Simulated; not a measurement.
# Angle-resolved view of monolayer T-CdI2, part 3 of 3

Wanted: the bands by layer, the work function or ionisation potential, and valence spectra of monolayer T-CdI2. Spin–orbit coupling is left out of the bands unless a step names it.

DFT, LDA, plane-wave PAW, default files, scalar-relativistic (the session's first sound run).

So far, gap on the k-mesh (eV): step 2 (the crystal that the slab is cut from) 2.21.

### Step 5. With PBEsol

This step: DFT, PBEsol, plane-wave PAW, default files, scalar-relativistic.

The run is repeated with PBEsol on the same cell, to see how much the levels hang on the functional.

The input, input.yaml:

```yaml
crystal:
  lattice:
    - [4.2440000002, 0.0, 0.0]
    - [-2.1220000001, 3.6754118138, 0.0]
    - [0.0, 0.0, 18.4185256]
  atoms:
    - { symbol: I, position: [0.3333333333, 0.6666666667, 0.5888002661] }
    - { symbol: Cd, position: [0.0, 0.0, 0.5] }
    - { symbol: I, position: [0.6666666667, 0.3333333333, 0.4111997339] }
kpoints:
  mp_grid: { grid: [6, 6, 1] }
scf:
  occupations: { method: fermi_dirac, width: 0.02 }
  n_extra_bands: 8
hamiltonian:
  xc: pbesol
  pseudopotentials: { kind: paw }
output:
  forces: true
  write_potential: true
  volumetric_format: []
  eigenstates:
    kpoints:
      - [0.33333333, 0.33333333, 0.0]
      - [0.31666667, 0.31666667, 0.0]
      - [0.3, 0.3, 0.0]
      - [0.28333333, 0.28333333, 0.0]
      - [0.26666667, 0.26666667, 0.0]
      - [0.25, 0.25, 0.0]
      # [... 40 more points ...]
      - [0.36666667, 0.26666667, 0.0]
      - [0.35, 0.3, 0.0]
    e_range: [-8.0, 6.0]
    unfold:
      supercell_matrix: [[1, 0, 0], [0, 1, 0], [0, 0, 1]]
      layers:
        axis: 3
        edges: [0.190026, 0.430399, 0.453599, 0.546401, 0.569601, 0.809974]
```

On the command line:

```
$ dft run input.yaml --threads 2 --pin off --max-ram 4096MiB --backend cpu --events-out ev --progress --plain --runs-dir out
```

Numbers of over 12 decimals in the logs are rounded to 6 here.

The program printed:

```text
[...]
Crystal: 3 atoms, lattice volume = 287.300 Å³
Basis set: ecut = 420 eV, 5563 PW (Γ), exchange–correlation on 60×60×250 points (8 copies of the dense FFT grid, shifted against one another)
Bands: 35, of which v1, the nominal top of the filled ones, is band 27 counted from 1 (26 counted from 0)
Symmetry: 12 space group operations
[...]
k-points: 7 of 36
[...]
SCF iter   1: F=—  HF=-23050.281080 eV  |F-HF|=—  |Δ(HF+E_count)|=         —  Δρ=2.14e-3  dr2=1.67e-2  ethr=1.77e-3  ⟨swp⟩=12.6  Hψ=1397  notcnv=0
[...]
SCF iter   8: F=-23050.277265 eV  HF=-23050.277265 eV  |F-HF|=2.30e-9  |Δ(HF+E_count)|=   1.71e-8  Δρ=5.34e-7  dr2=2.48e-9  ethr=7.62e-12  ⟨swp⟩=10.3  Hψ=1500  notcnv=0
SCF 1 converged in 8 iterations: F = -23050.277265 eV  dr2 = 2.48e-9
[...]
SCF converged after 8 iterations
an eigenvalue changed by more than its tolerance at an iteration that met the thresholds in force, so the SCF went on 2 times, its first undamped step at iteration 7: the last check found none over its tolerance
Free energy (F): -23050.277265 eV
[...]
Internal energy: -23050.277265 eV  (E = F + TS)
E sigma→0 (E₀):  -23050.277265 eV
Fermi energy:    -0.437638 eV
[...]
--- Forces (eV/Å), atoms counted from 1 ---
  atom   1  I      0.00000000     0.00000000     0.29921925
  atom   2  Cd    -0.00000000     0.00000000     0.00000000
  atom   3  I     -0.00000000    -0.00000000    -0.29921925
  max |Σ_I F_I| component: 4.63e-18 eV/Å
--- Band table (eV; the first three rows and the last of 7) ---
  k-point 0: bands = [... 23 lower, -2.0921, -2.0921, -1.7580, -1.7580, 1.2610, 2.6224, 4.2740, 4.3370, ... 4 higher]
  k-point 1: bands = [... 23 lower, -2.4718, -2.4403, -2.3455, -1.7413, 1.7851, 3.3048, 4.0581, 4.4876, ... 4 higher]
  k-point 2: bands = [... 23 lower, -3.1821, -3.0193, -2.1551, -1.8362, 1.2527, 3.4869, 4.5252, 5.2564, ... 4 higher]
  k-point 6: bands = [... 23 lower, -4.2016, -3.8115, -2.2436, -2.2436, 1.6499, 4.6540, 4.6540, 6.0612, ... 4 higher]
```

Wall time 24 s (2 threads of Arm Neoverse N1, shared host); peak memory 0.58 GiB.

This step gave:

```yaml
free_energy: -23050.2773 eV
fermi_energy: -0.4376 eV
gap_on_the_k_mesh: 2.591 eV
ionisation_potential_upper_face: 6.364 eV
upper_vacuum_level_less_the_lowest_empty_level_kohn_sham_affinity: 3.773 eV
ionisation_potential_lower_face: 6.364 eV
```

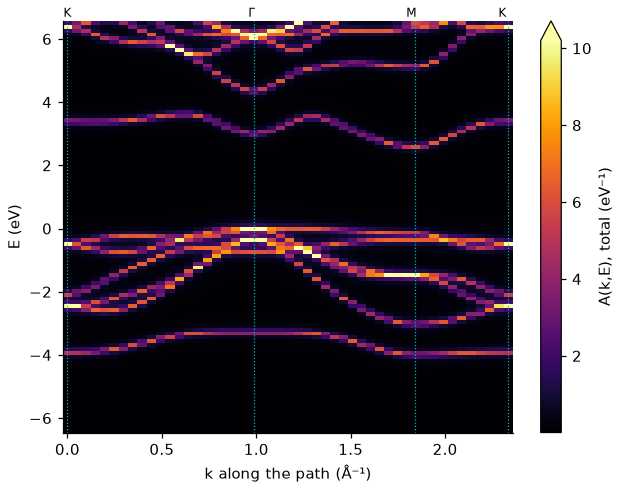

A(k,E), total over k along the path and E. Zero: valence-band maximum.

Peaks of A(k,E) at the labelled points: for each region the eleven nearest the zero at most, each over 6 % of that point's highest, and the highest may be left out; weight and spread sum the levels within three half widths or 0.3 eV, so near peaks share levels. Peaks of the spectral function, the first 40 of 68 rows:

| point | weight on | E (eV) | A (1/eV) | weight near the peak | rms spread of levels (eV) |
| --- | --- | --- | --- | --- | --- |
| K | total | -3.92 | 6.288 | 1 | 0 |
| K | total | -2.46 | 12.77 | 2 | 0 |
| K | total | -2.08 | 6.503 | 1 | 0 |
| K | total | -0.5 | 12.57 | 2 | 0 |
| K | total | 3.38 | 6.231 | 1 | 0 |
| K | total | 6.4 | 12.39 | 2 | 0 |
| K | top | -3.92 | 1.295 | 0.206 | 0 |
| K | top | -2.46 | 3.46 | 0.54 | 0 |
| K | top | -2.08 | 2.243 | 0.348 | 0 |
| K | top | -0.5 | 3.946 | 0.628 | 0 |
| K | top | 3.38 | 1.663 | 0.267 | 0 |
| K | top | 6.4 | 3.155 | 0.509 | 0 |
| K | middle | -3.92 | 2.354 | 0.375 | 0 |
| K | middle | -2.46 | 3.827 | 0.602 | 0 |
| K | middle | -2.08 | 0.695 | 0.1 | 0 |
| K | middle | -0.5 | 2.897 | 0.461 | 0 |
| K | middle | 3.38 | 2.281 | 0.366 | 0 |
| K | middle | 6.4 | 4.934 | 0.796 | 0 |
| Γ | total | -3.28 | 6.299 | 1 | 0 |
| Γ | total | -0.74 | 6.487 | 1 | 0 |
| Γ | total | -0.36 | 12.97 | 2 | 0 |
| Γ | total | -0.02 | 13.05 | 2 | 0 |
| Γ | total | 3 | 6.386 | 1 | 0 |
| Γ | total | 4.36 | 6.402 | 1 | 0 |
| Γ | total | 6.08 | 11.68 | 4 | 0.066 |
| Γ | total | 6.16 | 14.77 | 4 | 0.066 |
| Γ | top | -3.28 | 1.531 | 0.243 | 0 |
| Γ | top | -0.74 | 1.917 | 0.294 | 0 |
| Γ | top | -0.36 | 4.363 | 0.674 | 0 |
| Γ | top | -0.02 | 4.38 | 0.672 | 0 |
| Γ | top | 3 | 1.404 | 0.22 | 0 |
| Γ | top | 4.36 | 1.664 | 0.26 | 0 |
| Γ | top | 6.08 | 3.291 | 0.927 | 0.062 |
| Γ | top | 6.16 | 2.792 | 0.927 | 0.062 |
| Γ | middle | -3.28 | 2.597 | 0.413 | 0 |
| Γ | middle | -0.74 | 1.598 | 0.251 | 0 |
| Γ | middle | -0.36 | 1.696 | 0.258 | 0 |
| Γ | middle | -0.02 | 2.005 | 0.308 | 0 |
| Γ | middle | 3 | 2.221 | 0.348 | 0 |
| Γ | middle | 4.36 | 1.564 | 0.244 | 0 |

From the valence-band maximum. Planar mean, electrostatic potential against z:

```csv
z (Å),"planar mean, electrostatic potential (eV)"
0,6.36
1,6.36
2,6.36
3,6.36
4,6.36
5,6.34
6,5.87
7,0.414
8,-1.17
9,-2.34
10,-1.70
11,0.106
12,4.61
13,6.28
14,6.36
15,6.36
16,6.36
17,6.36
18,6.36
```

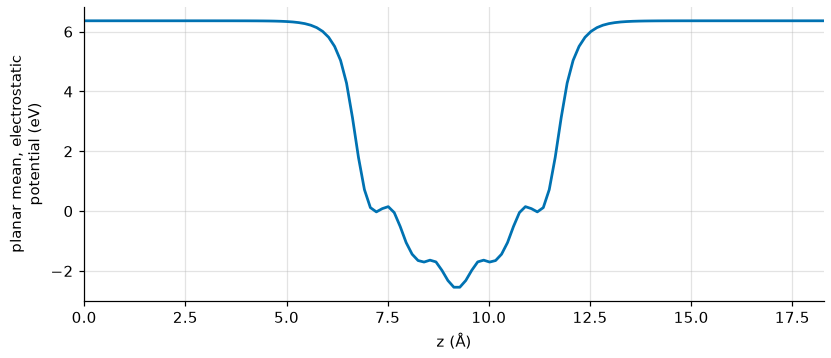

Planar mean, electrostatic potential, plotted against z.

Levels are drawn here with a half width of 0.05 eV, so heights of A(k,E) don't compare between steps with other widths.

Side by side:

```
                                                                quantity  this run  base run  difference
                                   ionisation potential, upper face (eV)    6.3636    6.5352      -0.172
upper vacuum level less the lowest empty level (Kohn–Sham affinity) (eV)    3.7729    4.0527      -0.280
                                                  gap on the k-mesh (eV)    2.5907    2.4825       0.108
```

One result that differs is the upper vacuum level less the lowest empty level (Kohn–Sham affinity), 3.77 eV against 4.05 eV.

### Step 6. Other settings

This step: DFT, LDA, plane-wave PAW, default files, scalar-relativistic; changed: basis.ecutwfc = "22.0 Ry", scf.convergence.dr2_threshold = 0.0001, basis.ecutrho_ratio = 12.

Other settings are tried.

input.yaml, the sections that differ from step 5:

```yaml
scf:
  occupations: { method: fermi_dirac, width: 0.02 }
  n_extra_bands: 8
  convergence: { dr2_threshold: 0.0001 }
hamiltonian:
  xc: lda
  pseudopotentials: { kind: paw }
output:
  forces: true
  write_potential: true
  volumetric_format: []
  dos:
    projected: true
    de: 0.05
    e_range: [-30, 12]
    method: { smearing: { sigma: 0.12, scheme: gaussian } }
basis:
  ecutwfc: "22.0 Ry"
  ecutrho_ratio: 12
# crystal, kpoints: as in step 5
```

The program printed:

```text
Warning: basis.ecutwfc = 299.325248705868 eV is below the records' recommended 420 eV, and the density's cutoff is lower with it unless basis.ecutrho_ratio is high enough to keep the records' density cutoff: compare with a run at a higher cutoff
Warning: scf.convergence.dr2_threshold = 1e-4 eV is looser than this run's default, which is 1e-7 eV or tighter. The error in the forces grows as the threshold's square root, so leave the key out unless less accurate forces are enough
[...]
Crystal: 3 atoms, lattice volume = 287.300 Å³
Basis set: ecut = 299.325248705868 eV, 3333 PW (Γ)
Bands: 35, of which v1, the nominal top of the filled ones, is band 27 counted from 1 (26 counted from 0)
Symmetry: 12 space group operations
[...]
k-points: 7 of 36
[...]
SCF iter   1: F=—  HF=-22830.826852 eV  |F-HF|=—  |Δ(HF+E_count)|=         —  Δρ=5.15e-3  dr2=4.61e-2  ethr=1.77e-3  ⟨swp⟩=12.6  Hψ=1398  notcnv=0
[...]
SCF iter   6: F=-22830.809418 eV  HF=-22830.809418 eV  |F-HF|=2.31e-8  |Δ(HF+E_count)|=   4.87e-7  Δρ=7.22e-6  dr2=1.73e-7  ethr=6.27e-9  ⟨swp⟩=15.7  Hψ=2008  notcnv=0
SCF 1 converged in 6 iterations: F = -22830.809418 eV  dr2 = 1.73e-7
[...]
SCF converged after 6 iterations
Free energy (F): -22830.809418 eV
[...]
Internal energy: -22830.809418 eV  (E = F + TS)
E sigma→0 (E₀):  -22830.809418 eV
Fermi energy:    -0.662155 eV
[...]
--- Forces (eV/Å), atoms counted from 1 ---
  atom   1  I      0.00000000     0.00000000     0.08621850
  atom   2  Cd    -0.00000000    -0.00000000     0.00000000
  atom   3  I     -0.00000000    -0.00000000    -0.08621850
  max |Σ_I F_I| component: 2.78e-17 eV/Å
--- Band table (eV; the first three rows and the last of 7) ---
  k-point 0: bands = [... 23 lower, -2.2648, -2.2648, -1.9276, -1.9276, 0.9407, 2.3754, 4.1754, 4.2131, ... 4 higher]
  k-point 1: bands = [... 23 lower, -2.6437, -2.6211, -2.5252, -1.9130, 1.4960, 3.0527, 3.8415, 4.3393, ... 4 higher]
  k-point 2: bands = [... 23 lower, -3.3620, -3.1917, -2.3301, -2.0089, 0.9797, 3.2337, 4.3203, 5.0855, ... 4 higher]
  k-point 6: bands = [... 23 lower, -4.3758, -3.9920, -2.4181, -2.4181, 1.3777, 4.4220, 4.4220, 5.8176, ... 4 higher]
```

Run time: 3.6 s. Hardware: 2 threads; peak memory 0.54 GiB.

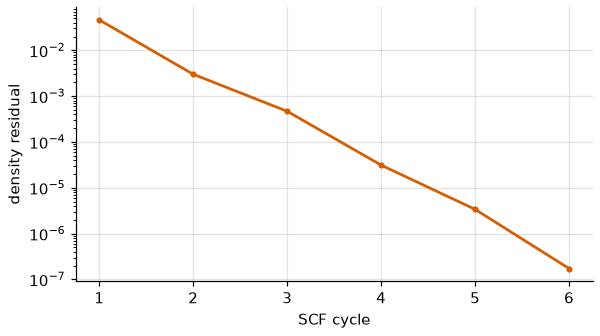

Residual by cycle in this run.

The run finished with changed settings (basis.ecutwfc = "22.0 Ry", scf.convergence.dr2_threshold = 0.0001 and basis.ecutrho_ratio = 12); it serves as a test.

The two runs compared:

```
                                                                quantity   this run  sound run  difference
                                                        free energy (eV)  -22830.81  -22831.08       0.272
                                            energy at zero smearing (eV)  -22830.81  -22831.08       0.272
                                                       Fermi energy (eV)   -0.66215   -0.66035    -0.00180
                                                  gap on the k-mesh (eV)     2.4846     2.4825     0.00215
                                   ionisation potential, upper face (eV)      6.539     6.5352     0.00380
upper vacuum level less the lowest empty level (Kohn–Sham affinity) (eV)     4.0544     4.0527     0.00170
                                   ionisation potential, lower face (eV)      6.539     6.5352     0.00380
```

### Step 7. Results

```
ionisation potential          : 6.54 eV
electron affinity (Kohn–Sham) : 4.05 eV
```

**Reading.** The valence top of monolayer T-CdI2 lies 6.54 eV below the vacuum and the lowest empty level 4.05 eV. The gap on the path is indirect, from a point between Γ and M to M. The scalar-relativistic gap is 0.27 eV wider than in the crystal as given, the usual direction, since the bands that disperse along the stacking narrow in few sheets; relaxation of the sheet may add to it. At 21.2 eV the valence spectrum has its highest listed peaks within 10.1 eV at 0.6 eV (I 5p), 1.5 eV (I 5p), 2.0 eV (I 5p), 2.6 eV (I 5p) and 7.4 eV (Cd 4d). At 1486.7 eV the valence spectrum has its highest listed peak within 13 eV at 7.4 eV (Cd 4d). The shell named is the one with most of the intensity, cross sections included, not always the one with most states there. In the main run, from 1486.7 eV towards hard X-rays the I 5s share grows by 26 points, as its cross section falls more slowly with photon energy than those of the shells it gains on. With PBEsol, the ionisation potential moves from 6.54 to 6.36 eV. The in-plane lattice is the parent's, not this functional's own, and band edges are sensitive to such strain. Semilocal functionals put filled localised shells such as Cd 4d too near the top of the filled states. Spin–orbit coupling is left out, which matters for the heavy atoms here. The affinity uses the Kohn–Sham gap, which is too small, so the true affinity is lower and the true ionisation potential usually higher.

[Logs are printed without paths, hosts, clocks, repeated set-up lines and the standing remarks that a program may print on its own settings, such as how far it seeks lower states.]

[Hosts, paths, dates, database ids (printed as entryN), source tags and the programs' standing remarks are cut or masked in the printed files.]

[Maps of the electrostatic potential energy from the program leave out the sawtooth potential of an applied field or a dipole correction, so their vacuum need not be flat; work functions include it.]
